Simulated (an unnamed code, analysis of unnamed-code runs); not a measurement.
# Migration in BaCd2P2 (P-3m1): V_Cd hop (3.2 Å), charge −2

Aim: the barrier of one jump in BaCd2P2 (P-3m1) at charge −2: V_Cd hop (3.2 Å). The model is a cell of 40 host atoms with 1 Cd taken out; Cd is the atom that moves.

Program: the unnamed code. Level of theory: plane-wave PAW DFT, PBEsol; nudged elastic band between two relaxed defect structures at fixed charge in a uniform background. Results are calculated unless marked as measured.

## (1) Starting point

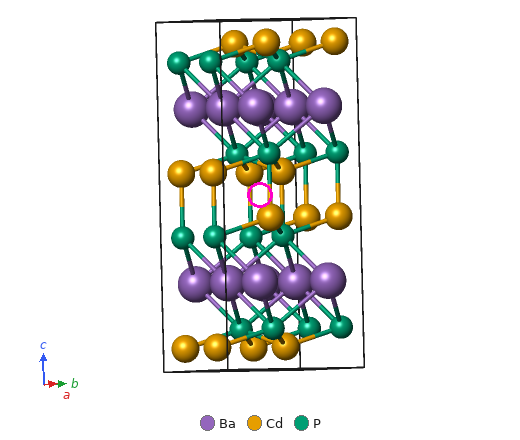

Start, viewed slightly off an axis; barium purple, cadmium orange, phosphorus teal. A ring marks the middle of the ideal hop wherever no atom is near it. Some periodic images of atoms are drawn too.

The cell holds 39 atoms: 8 Ba, 15 Cd and 16 P. Its edges and angles: a = 8.736 Å, b = 8.736 Å, c = 14.935 Å, α = 90.0°, β = 90.0°, γ = 120.0°. It derives from BaCd2P2 (space group P-3m1). Nearest the centre at fractional (0.500, 0.750, 0.750): Cd37 at 1.60 Å, P18 at 2.16 Å, P39 at 2.16 Å, Cd17 at 3.48 Å, Cd8 at 3.48 Å, Cd26 at 3.48 Å, Cd36 at 3.48 Å, P28 at 3.77 Å. The cell carries charge −2.

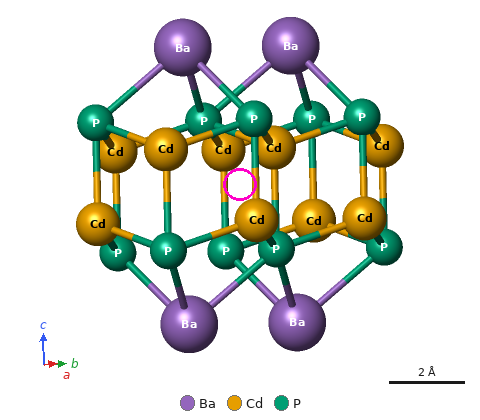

The atoms within 5 Å of the centre. A ring marks the middle of the ideal hop wherever no atom is near it.

The cell's shortest repeat is 8.7 Å.

## (2) Relaxation of the start point, charge −2

A barrier is counted from a minimum, so both ends are relaxed first. Small random displacements break the symmetry of the ideal sites, so that the defect can distort if it gains by it. The charge of −2 is set by the electron count, and a uniform background keeps the cell neutral.

File qm2.start/input.yaml:

```yaml
crystal:
  lattice:
    - [8.73635088, 6.0e-08, 0.0]
    - [-4.36817549, 7.56590177, 0.0]
    - [0.0, 0.0, 14.93468606]
  atoms:
    - { symbol: Ba, position: [0.0, 0.0, 0.0] }
    - { symbol: Cd, position: [0.33333333, 0.16666667, 0.18433466] }
    - { symbol: Cd, position: [0.16666667, 0.33333333, 0.31566534] }
    - { symbol: P, position: [0.33333333, 0.16666667, 0.36741517] }
    - { symbol: P, position: [0.16666667, 0.33333333, 0.13258483] }
    - { symbol: Ba, position: [0.0, 0.0, 0.5] }
    - { symbol: Cd, position: [0.33333333, 0.16666667, 0.68433466] }
    - { symbol: Cd, position: [0.16666667, 0.33333333, 0.81566534] }
    - { symbol: P, position: [0.33333333, 0.16666667, 0.86741517] }
    - { symbol: P, position: [0.16666667, 0.33333333, 0.63258483] }
    - { symbol: Ba, position: [0.0, 0.5, 0.0] }
    - { symbol: Cd, position: [0.33333333, 0.66666667, 0.18433466] }
    - { symbol: Cd, position: [0.16666667, 0.83333333, 0.31566534] }
    - { symbol: P, position: [0.33333333, 0.66666667, 0.36741517] }
    - { symbol: P, position: [0.16666667, 0.83333333, 0.13258483] }
    - { symbol: Ba, position: [0.0, 0.5, 0.5] }
    - { symbol: Cd, position: [0.16666667, 0.83333333, 0.81566534] }
    - { symbol: P, position: [0.33333333, 0.66666667, 0.86741517] }
    - { symbol: P, position: [0.16666667, 0.83333333, 0.63258483] }
    - { symbol: Ba, position: [0.5, 0.0, 0.0] }
    - { symbol: Cd, position: [0.83333333, 0.16666667, 0.18433466] }
    - { symbol: Cd, position: [0.66666667, 0.33333333, 0.31566534] }
    - { symbol: P, position: [0.83333333, 0.16666667, 0.36741517] }
    - { symbol: P, position: [0.66666667, 0.33333333, 0.13258483] }
    - { symbol: Ba, position: [0.5, 0.0, 0.5] }
    - { symbol: Cd, position: [0.83333333, 0.16666667, 0.68433466] }
    - { symbol: Cd, position: [0.66666667, 0.33333333, 0.81566534] }
    - { symbol: P, position: [0.83333333, 0.16666667, 0.86741517] }
    - { symbol: P, position: [0.66666667, 0.33333333, 0.63258483] }
    - { symbol: Ba, position: [0.5, 0.5, 0.0] }
    - { symbol: Cd, position: [0.83333333, 0.66666667, 0.18433466] }
    - { symbol: Cd, position: [0.66666667, 0.83333333, 0.31566534] }
    - { symbol: P, position: [0.83333333, 0.66666667, 0.36741517] }
    - { symbol: P, position: [0.66666667, 0.83333333, 0.13258483] }
    - { symbol: Ba, position: [0.5, 0.5, 0.5] }
    - { symbol: Cd, position: [0.83333333, 0.66666667, 0.68433466] }
    - { symbol: Cd, position: [0.66666667, 0.83333333, 0.81566534] }
    - { symbol: P, position: [0.83333333, 0.66666667, 0.86741517] }
    - { symbol: P, position: [0.66666667, 0.83333333, 0.63258483] }
total_charge: -2
basis:
  ecutwfc: 420
  xc_grid: 2
hamiltonian:
  xc: pbesol
kpoints:
  mp_grid: { grid: [1, 1, 1], shift: [0.25, 0.25, 0.25] }
scf:
  occupations: { method: fixed }
  max_iter: 100
output:
  forces: true
relax:
  f_tol: 0.015
  max_steps: 70
  random_displacement: { amplitude: 0.03, seed: 8587 }
```

Started as:

```bash
$ dft run input.yaml --threads 4 --pin off --max-ram 7536MiB --backend cpu --events-out ev --progress --plain --runs-dir out
```

Numbers of over 12 decimals in the logs are rounded to 6 here.

The program printed:

```text
[... repeated set-up lines and file paths are left out, and long positions are rounded to six places ...]
The last accepted step is kept in <dir> (removed where the run ends without a failure and the disk answers)
Engine: dft, x86_64-unknown-linux-gnu
Pseudopotentials: kind: paw
Pseudopotential: Ba, paw, valence charge 10, recommended cutoff 420 eV (normal), Ba.paw
Pseudopotential: Cd, paw, valence charge 20, recommended cutoff 420 eV (normal), Cd.paw
Pseudopotential: P, paw, valence charge 5, recommended cutoff 420 eV (normal), P.paw
Functional definition: PBEsol
  exchange = pbesol_x
  correlation = pbesol_c
Crystal: 39 atoms, lattice volume = 987.158 Å³
Basis set: ecut = 420 eV, 19339 PW (Γ), exchange–correlation on 120×120×200 points (8 copies of the dense FFT grid, shifted against one another)
Bands: 278, of which v1, the nominal top of the filled ones, is band 231 counted from 1 (230 counted from 0)
Symmetry: 1 space group operations
k-points: 1
Non-local potential: Ba, projectors of the file, l = 0: 3, l = 1: 2, l = 2: 2, l = 3: 2
Non-local potential: Cd, projectors of the file, l = 0: 3, l = 1: 2, l = 2: 2, l = 3: 1
Non-local potential: P, projectors of the file, l = 0: 2, l = 1: 2, l = 2: 2
PAW form: soft (Blöchl's): semilocal exchange-correlation on the pseudo side does not see the compensation charge
PAW frozen core: Ba, regenerated for the run's functional, and the local potential with it (the file was generated under x = pbe(κ = 0.804, μ = 0.219515), c = pbe(β = 0.066725))
PAW frozen core: Cd, regenerated for the run's functional, and the local potential with it (the file was generated under x = pbe(κ = 0.804, μ = 0.219515), c = pbe(β = 0.066725))
PAW frozen core: P, regenerated for the run's functional, and the local potential with it (the file was generated under x = pbe(κ = 0.804, μ = 0.219515), c = pbe(β = 0.066725))
PAW one-centre angular grid: Ba, 194 points (default); XC on 64 Gauss nodes
PAW one-centre angular grid: Cd, 590 points (default); XC on 64 Gauss nodes
PAW one-centre angular grid: P, 110 points (default); XC on 64 Gauss nodes
Initial density: superposition of atomic densities (neutral atoms scaled as one to the charged cell's electrons: chi_scale 0, normalization atom), corrected by the library's trained network
Initial wavefunctions: pseudopotential atomic-orbital guess
Functional: x = pbesol(κ = 0.804, μ = 0.123457), c = pbesol(β = 0.046)
SCF iter   1: F=—  HF=-181510.826757 eV  |F-HF|=—  |Δ(HF+E_count)|=         —  Δρ=2.37e-2  dr2=8.55e0  ethr=1.77e-3  ⟨swp⟩=6.0  Hψ=960  notcnv=0  defer=45
preconditioner: auto → Resta (q_TF=auto, 2.404 Å⁻¹)  ε∞=5.4  [insulator: Δε(μ)=1.715 eV  Ē_g=10.213 eV  n_scr=244 (ndim 8)  ℏωp=21.3 eV  f_vac=0.028  ε∞_Penn≈5.4]
SCF iter   2: F=—  HF=-181508.650953 eV  |F-HF|=—  |Δ(HF+E_count)|=    2.18e0  Δρ=4.58e-3  dr2=5.72e-1  ethr=1.77e-3  ⟨swp⟩=3.0  Hψ=444  notcnv=0  defer=43
SCF iter   3: F=—  HF=-181508.536454 eV  |F-HF|=—  |Δ(HF+E_count)|=   1.14e-1  Δρ=2.32e-3  dr2=1.10e-1  ethr=1.24e-4  ⟨swp⟩=4.0  Hψ=544  notcnv=0  defer=45
SCF iter   4: F=—  HF=-181508.516235 eV  |F-HF|=—  |Δ(HF+E_count)|=   2.02e-2  Δρ=6.63e-4  dr2=9.64e-3  ethr=2.39e-5  ⟨swp⟩=4.0  Hψ=372  notcnv=0  defer=45
SCF iter   5: F=—  HF=-181508.516088 eV  |F-HF|=—  |Δ(HF+E_count)|=   1.47e-4  Δρ=2.28e-4  dr2=2.44e-3  ethr=2.09e-6  ⟨swp⟩=3.0  Hψ=517  notcnv=0  defer=45
SCF iter   6: F=—  HF=-181508.516109 eV  |F-HF|=—  |Δ(HF+E_count)|=   2.08e-5  Δρ=1.42e-4  dr2=4.63e-4  ethr=5.28e-7  ⟨swp⟩=2.0  Hψ=514  notcnv=0  defer=45
SCF iter   7: F=—  HF=-181508.516125 eV  |F-HF|=—  |Δ(HF+E_count)|=   1.59e-5  Δρ=3.40e-5  dr2=2.04e-5  ethr=1.00e-7  ⟨swp⟩=3.0  Hψ=482  notcnv=0  defer=45
SCF iter   8: F=-181508.516139 eV  HF=-181508.516139 eV  |F-HF|=5.06e-8  |Δ(HF+E_count)|=   1.48e-5  Δρ=1.16e-5  dr2=2.74e-6  ethr=1.22e-9  ⟨swp⟩=6.0  Hψ=1201  notcnv=0
SCF 1 converged in 8 iterations: F = -181508.516139 eV  dr2 = 2.74e-6
  greatest PAW one-centre occupation: 1.000 electrons in one spin orbital (limit 2), on the Cd atom at site 21 (counted from 0), in its partial waves of l = 0
relax step   1: F+E_penalty+E_count = -181508.51613937 eV  Δ(F+E_penalty+E_count) = +0.000e0 eV  max|allowed force component| = 7.218e-1 eV/Å  Δτ_max = 0.0000 Å  (8 SCF iters, dr2 threshold 5.63e-6 eV, accepted)
[... the SCF cycles and remarks between the steps are left out from here to the last step ...]
relax step   2: F+E_penalty+E_count = -181509.05295765 eV  Δ(F+E_penalty+E_count) = -5.368e-1 eV  max|allowed force component| = 5.127e-1 eV/Å  Δτ_max = 0.1971 Å  (7 SCF iters, dr2 threshold 3.26e-5 eV, accepted)
relax step   3: F+E_penalty+E_count = -181509.05414407 eV  Δ(F+E_penalty+E_count) = -1.186e-3 eV  max|allowed force component| = 3.830e-1 eV/Å  Δτ_max = 0.1315 Å  (6 SCF iters, dr2 threshold 1.64e-5 eV, accepted)
relax step   4: F+E_penalty+E_count = -181509.17375959 eV  Δ(F+E_penalty+E_count) = -1.196e-1 eV  max|allowed force component| = 7.203e-2 eV/Å  Δτ_max = 0.0917 Å  (5 SCF iters, dr2 threshold 7.40e-5 eV, accepted)
relax step   5: F+E_penalty+E_count = -181509.17825137 eV  Δ(F+E_penalty+E_count) = -4.492e-3 eV  max|allowed force component| = 3.547e-2 eV/Å  Δτ_max = 0.0235 Å  (6 SCF iters, dr2 threshold 3.24e-7 eV, accepted)
SCF iter   1: F=—  HF=-181509.179778 eV  |F-HF|=—  |Δ(HF+E_count)|=         —  Δρ=2.36e-4  dr2=1.54e-3  ethr=3.05e-6  ⟨swp⟩=6.0  Hψ=502  notcnv=0  defer=45
SCF iter   2: F=—  HF=-181509.179488 eV  |F-HF|=—  |Δ(HF+E_count)|=   2.90e-4  Δρ=1.04e-4  dr2=2.39e-4  ethr=3.33e-7  ⟨swp⟩=2.0  Hψ=451  notcnv=0  defer=45
SCF iter   3: F=—  HF=-181509.179437 eV  |F-HF|=—  |Δ(HF+E_count)|=   5.09e-5  Δρ=2.98e-5  dr2=1.36e-5  ethr=5.17e-8  ⟨swp⟩=2.0  Hψ=401  notcnv=0  defer=45
SCF iter   4: F=—  HF=-181509.179427 eV  |F-HF|=—  |Δ(HF+E_count)|=   9.97e-6  Δρ=9.01e-6  dr2=2.54e-6  ethr=2.95e-9  ⟨swp⟩=3.0  Hψ=478  notcnv=0  defer=45
SCF iter   5: F=—  HF=-181509.179427 eV  |F-HF|=—  |Δ(HF+E_count)|=   2.14e-7  Δρ=3.02e-6  dr2=3.38e-7  ethr=5.50e-10  ⟨swp⟩=3.0  Hψ=292  notcnv=0  defer=45
SCF iter   6: F=-181509.179427 eV  HF=-181509.179427 eV  |F-HF|=3.52e-9  |Δ(HF+E_count)|=   4.57e-9  Δρ=1.33e-6  dr2=2.62e-8  ethr=2.16e-11  ⟨swp⟩=5.0  Hψ=990  notcnv=0
SCF 6 converged in 6 iterations: F = -181509.179427 eV  dr2 = 2.62e-8
relax step   6: F+E_penalty+E_count = -181509.17942664 eV  Δ(F+E_penalty+E_count) = -1.175e-3 eV  max|allowed force component| = 6.468e-3 eV/Å  Δτ_max = 0.0080 Å  (6 SCF iters, accepted)
SCF converged after 6 iterations
Free energy (F): -181509.179427 eV
Harris-Foulkes:  -181509.179427 eV  (|F-HF|=3.52e-9)
Internal energy: -181509.179427 eV  (E = F + TS)
E sigma→0 (E₀):  -181509.179427 eV
Fermi energy:    9.161351 eV
--- Per-component energies (eV) ---
  E_band       = -7263.974559
  E_kinetic    = 10064.585349
  E_local      = -67754.074688  (includes V_loc(G=0)·N_el)
  E_nonlocal   = 1554.543460
  E_hartree    = 31386.259489
  E_xc         = -4971.360053
  E_vxc        = -5409.285303  (∫ρ·V_xc dr)
  E_paw        = -110186.592495  (= ΣΔE_a)
  E_vpaw       = -8492.259516  (= ΣTr[D̂ρ^β])
  E_aug_tail   = 0.000211  (compensation charges beyond the density's cutoff)
  E_ewald      = -41609.619097
  E_core_change = 7.078398  (= ΣΔE_core)
  E_smearing   = -0.000000  (= −TS)
  E_closure    = 0.000000  (closes the sum)
  E_deformation_potential = -31.501859  (in the stress; not in F)
  Σ components = -181509.179427   (vs F -181509.179427, Δ=0.00e0)
--- Forces (eV/Å), atoms counted from 1 ---
  atom   1  Ba     0.00004596    -0.00013503    -0.00646752
  atom   2  Cd    -0.00150306    -0.00089850    -0.00080182
  atom   3  Cd     0.00015740    -0.00069550    -0.00125861
  atom   4  P     -0.00085906    -0.00205147     0.00200069
  atom   5  P      0.00140373    -0.00018267     0.00224812
  atom   6  Ba     0.00151240    -0.00000321    -0.00299954
  atom   7  Cd     0.00075842     0.00031132    -0.00265066
  atom   8  Cd     0.00439547     0.00034408    -0.00029178
  atom   9  P     -0.00522716     0.00380991     0.00248257
  atom  10  P      0.00035669     0.00349799     0.00069313
  atom  11  Ba     0.00003666     0.00065399    -0.00243801
  atom  12  Cd     0.00091497    -0.00004577    -0.00134835
  atom  13  Cd     0.00104072    -0.00053920    -0.00132183
  atom  14  P      0.00095601    -0.00104117     0.00061045
  atom  15  P      0.00126301    -0.00086442     0.00316919
  atom  16  Ba    -0.00347311    -0.00116700    -0.00147973
  atom  17  Cd    -0.00085427     0.00038162    -0.00201430
  atom  18  P      0.00294776    -0.00144562     0.00507868
  atom  19  P     -0.00088268     0.00166420     0.00059478
  atom  20  Ba     0.00034181    -0.00126030    -0.00080139
  atom  21  Cd    -0.00089858    -0.00049995     0.00053740
  atom  22  Cd    -0.00143278    -0.00015352    -0.00067508
  atom  23  P      0.00152174    -0.00228565     0.00180155
  atom  24  P      0.00138421    -0.00144434     0.00404089
  atom  25  Ba     0.00008569     0.00334107    -0.00380513
  atom  26  Cd     0.00230779    -0.00071501     0.00046029
  atom  27  Cd    -0.00147145     0.00092465     0.00063074
  atom  28  P      0.00069343    -0.00004596     0.00181251
  atom  29  P     -0.00047257     0.00126375    -0.00165415
  atom  30  Ba    -0.00053707     0.00070832    -0.00088998
  atom  31  Cd     0.00123637     0.00023268    -0.00071955
  atom  32  Cd     0.00208218    -0.00136947    -0.00136588
  atom  33  P      0.00011010     0.00097492     0.00153929
  atom  34  P     -0.00073296    -0.00145396     0.00219377
  atom  35  Ba     0.00037236     0.00077562     0.00159733
  atom  36  Cd    -0.00171679    -0.00071064    -0.00161102
  atom  37  Cd    -0.00010490    -0.00163970    -0.00058563
  atom  38  P     -0.00375183     0.00269417     0.00285828
  atom  39  P     -0.00200575    -0.00092660     0.00084290
  max |Σ_I F_I| component: 1.26e-5 eV/Å
--- Relaxed structure (6 steps of the walk, 6 accepted, 0 SCFs on fresh bases) ---
  F+E_penalty+E_count = -181509.17942664 eV   max|allowed force component| = 6.468e-3 eV/Å
  atoms:
    - { symbol: Ba, position: [0.000401, 0.001608, -0.006150] }
    - { symbol: Cd, position: [0.333636, 0.166168, 0.183953] }
    - { symbol: Cd, position: [0.166750, 0.333404, 0.319311] }
    - { symbol: P, position: [0.336357, 0.165733, 0.367050] }
    - { symbol: P, position: [0.164666, 0.334071, 0.134859] }
    - { symbol: Ba, position: [-0.000270, -4.183454232498311e-6, 0.506293] }
    - { symbol: Cd, position: [0.324327, 0.163512, 0.680730] }
    - { symbol: Cd, position: [0.177797, 0.356066, 0.808804] }
    - { symbol: P, position: [0.334429, 0.164142, 0.864135] }
    - { symbol: P, position: [0.171409, 0.342941, 0.634368] }
    - { symbol: Ba, position: [-0.000530, 0.501544, -0.002604] }
    - { symbol: Cd, position: [0.333779, 0.666187, 0.182463] }
    - { symbol: Cd, position: [0.167323, 0.834724, 0.319382] }
    - { symbol: P, position: [0.336359, 0.665839, 0.365381] }
    - { symbol: P, position: [0.164723, 0.835358, 0.134924] }
    - { symbol: Ba, position: [0.007850, 0.502726, 0.508603] }
    - { symbol: Cd, position: [0.177560, 0.824756, 0.808994] }
    - { symbol: P, position: [0.335445, 0.666253, 0.875883] }
    - { symbol: P, position: [0.164082, 0.835376, 0.634166] }
    - { symbol: Ba, position: [0.500329, 0.001903, -0.002524] }
    - { symbol: Cd, position: [0.833719, 0.166228, 0.183949] }
    - { symbol: Cd, position: [0.667642, 0.334408, 0.320432] }
    - { symbol: P, position: [0.835410, 0.166730, 0.367429] }
    - { symbol: P, position: [0.665036, 0.334777, 0.135265] }
    - { symbol: Ba, position: [0.497455, -0.007533, 0.508681] }
    - { symbol: Cd, position: [0.839911, 0.159655, 0.679940] }
    - { symbol: Cd, position: [0.668360, 0.333985, 0.816604] }
    - { symbol: P, position: [0.838037, 0.164125, 0.863512] }
    - { symbol: P, position: [0.665383, 0.334268, 0.637026] }
    - { symbol: Ba, position: [0.500664, 0.500665, -0.003056] }
    - { symbol: Cd, position: [0.833752, 0.666286, 0.183936] }
    - { symbol: Cd, position: [0.668680, 0.835448, 0.319321] }
    - { symbol: P, position: [0.836247, 0.665642, 0.367019] }
    - { symbol: P, position: [0.665883, 0.835202, 0.134821] }
    - { symbol: Ba, position: [0.500309, 0.499604, 0.506197] }
    - { symbol: Cd, position: [0.835883, 0.675094, 0.680803] }
    - { symbol: Cd, position: [0.646064, 0.824329, 0.809065] }
    - { symbol: P, position: [0.837796, 0.667943, 0.864088] }
    - { symbol: P, position: [0.656170, 0.828062, 0.634542] }
```

Wall time 22 s (4 threads of AMD EPYC 9R45, shared host); peak memory 1.7 GiB; 82 s of CPU time.

Step by step:

```tsv
step	energy less that of the first step (eV)	largest force component (eV/Å)
1	0.0000	0.7218
2	-0.5368	0.5127
3	-0.5380	0.3830
4	-0.6576	0.0720
5	-0.6621	0.0355
6	-0.6633	0.0065
```

The atoms that moved most (Å, from the sites as typed, ahead of the random displacement, the mean shift of all atoms taken out):

```tsv
atom	dx	dy	dz	length
Cd8	-0.005	0.169	-0.107	0.200
Cd37	-0.144	-0.071	-0.103	0.191
Cd17	0.129	-0.068	-0.104	0.179
Ba25	0.007	-0.060	0.125	0.139
Ba16	0.053	0.018	0.124	0.136
Cd26	0.085	-0.056	-0.070	0.123
P18	0.017	-0.006	0.122	0.123
Ba1	-0.007	0.009	-0.096	0.097
```

Final coordinates:

```xyz
39
Lattice="8.7364 0.0000 0.0000 -4.3682 7.5659 0.0000 0.0000 0.0000 14.9347" Properties=species:S:1:pos:R:3 pbc="T T T"
Ba   -0.0035    0.0122   -0.0918
Cd    2.1889    1.2572    2.7473
Cd    0.0004    2.5225    4.7688
P     2.2146    1.2539    5.4818
P    -0.0207    2.5275    2.0141
Ba   -0.0023    0.0000    7.5613
Cd    2.1192    1.2371   10.1665
Cd   -0.0021    2.6940   12.0792
P     2.2047    1.2419   12.9056
P    -0.0005    2.5947    9.4741
Ba   -2.1955    3.7946   -0.0389
Cd    0.0060    5.0403    2.7250
Cd   -2.1844    6.3154    4.7699
P     0.0300    5.0377    5.4569
P    -2.2099    6.3202    2.0151
Ba   -2.1274    3.8036    7.5958
Cd   -2.0515    6.2400   12.0821
P     0.0203    5.0408   13.0810
P    -2.2156    6.3204    9.4711
Ba    4.3627    0.0144   -0.0377
Cd    6.5576    1.2577    2.7472
Cd    4.3720    2.5301    4.7855
P     6.5701    1.2615    5.4874
P     4.3476    2.5329    2.0201
Ba    4.3788   -0.0570    7.5970
Cd    6.6404    1.2079   10.1547
Cd    4.3801    2.5269   12.1957
P     6.6045    1.2418   12.8963
P     4.3529    2.5290    9.5138
Ba    2.1870    3.7880   -0.0456
Cd    4.3735    5.0411    2.7470
Cd    2.1924    6.3209    4.7690
P     4.3981    5.0362    5.4813
P     2.1691    6.3191    2.0135
Ba    2.1885    3.7800    7.5599
Cd    4.3536    5.1077   10.1676
Cd    2.0434    6.2368   12.0831
P     4.4016    5.0536   12.9049
P     2.1154    6.2650    9.4767
```

Neighbours of Cd37 at the end:

```tsv
atom	distance (Å)
P18	2.553
P39	2.608
P28	2.703
P38	2.763
Cd26	3.195
Cd36	3.206
Ba30	3.727
Ba20	3.731
```

Numbers from this step:

| Item | Value |
| --- | --- |
| free energy | -181509.1794 eV |
| r.m.s. move of the farther half of the atoms | 0.05355 Å |
| largest move from the ideal geometry of this structure, a common shift of the far atoms taken out | 0.2097 Å |

The relaxation gained 0.663 eV and ended with a largest force component of 0.0065 eV/Å.

[end of part 1 of 3]

[Logs are printed without paths, hosts, clocks, repeated set-up lines and the standing remarks that a program may print on its own settings, such as how far it seeks lower states.]

[Hosts, paths, dates, database ids (printed as entryN), source tags and the programs' standing remarks are cut or masked in the printed files.]
